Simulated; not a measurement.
# Br_N in AlN: formation energy and charge states

Br on an N site (Br_N) in AlN (P6₃mc), in a supercell of 72 atoms. The energies are r²SCAN results of an electronic-structure code. Formation energies are given with chemical potentials of the pure elements. For N that is the N-rich limit. Other conditions shift all charge states alike, by an amount that depends on the compounds of Br too. The solid line is the lowest formation energy, dotted lines continue each charge state, and the slope is the charge.

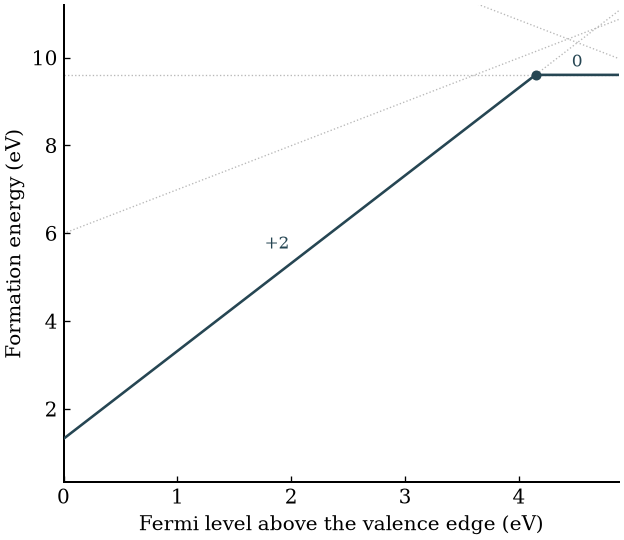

**Which charge state is the lowest with the Fermi level 1.0 eV above the valence edge, and what does the defect cost there?** +2, at 3.32 eV.

**Where is the level ε(+2/0)?** 4.14 eV above the valence edge, which is 0.73 eV below the conduction edge.

**Does it act as a donor or an acceptor when the Fermi level is in the middle of the gap?** As a donor: it is positively charged.

Charge states from +2 to −1 were run. The corrections for finite cell size reach 1.41 eV. The gap is 4.88 eV in r²SCAN, as a rule still less than the measured one. Br is taken from the pure element. If one of its compounds is more stable under these conditions, the defect costs more, by the same amount in every charge state.

Values given without a source come from calculations.

Wall times in the study that this comes from, which may hold more runs than are used here, all on 4 threads of Arm Neoverse V2, shared host:

| run | level | formula | atoms | charge | k-mesh | cutoff | runs | wall time |
| --- | --- | --- | --- | --- | --- | --- | --- | --- |
| relaxation of atoms | r2SCAN, spin-polarised | Al36BrN35 | 72 | -1 | 1×1×1 | 500 eV | 1 | 8 min |
| relaxation of atoms | r2SCAN | Al36BrN35 | 72 | 0 | 1×1×1 | 500 eV | 1 | 3.5 min |
| relaxation of atoms | r2SCAN, spin-polarised | Al36BrN35 | 72 | +1 | 1×1×1 | 500 eV | 1 | 6.9 min |
| relaxation of atoms | r2SCAN | Al36BrN35 | 72 | +2 | 1×1×1 | 500 eV | 1 | 2 min |
| relaxation of atoms and bands | r2SCAN | AlN | 8 | 0 | 3×3×1 | 500 eV | 1 | 10 s |
| SCF and fields at the nuclei, from a saved state | r2SCAN, spin-polarised | Al36BrN35 | 72 | -1 | 2×2×2 | 500 eV | 1 | 3.4 min |
| SCF, from a saved state | r2SCAN | Al36BrN35 | 72 | 0 | 2×2×2 | 500 eV | 4 | 59 to 74 s each |
| SCF and fields at the nuclei, from a saved state | r2SCAN, spin-polarised | Al36BrN35 | 72 | +1 | 2×2×2 | 500 eV | 1 | 3.1 min |
| SCF, from a saved state | r2SCAN | Al36BrN35 | 72 | +2 | 2×2×2 | 500 eV | 1 | 78 s |
| SCF and bands | r2SCAN | AlN | 8 | 0 | 6×6×2 | 500 eV | 1 | 6.6 s |
| place-levels (post-processing) | r2SCAN | Al36BrN35 | 72 | 0 | – | – | 1 | 0.42 s |

Each time is that of one step. Some steps read the files of earlier runs, which need not all be listed here.
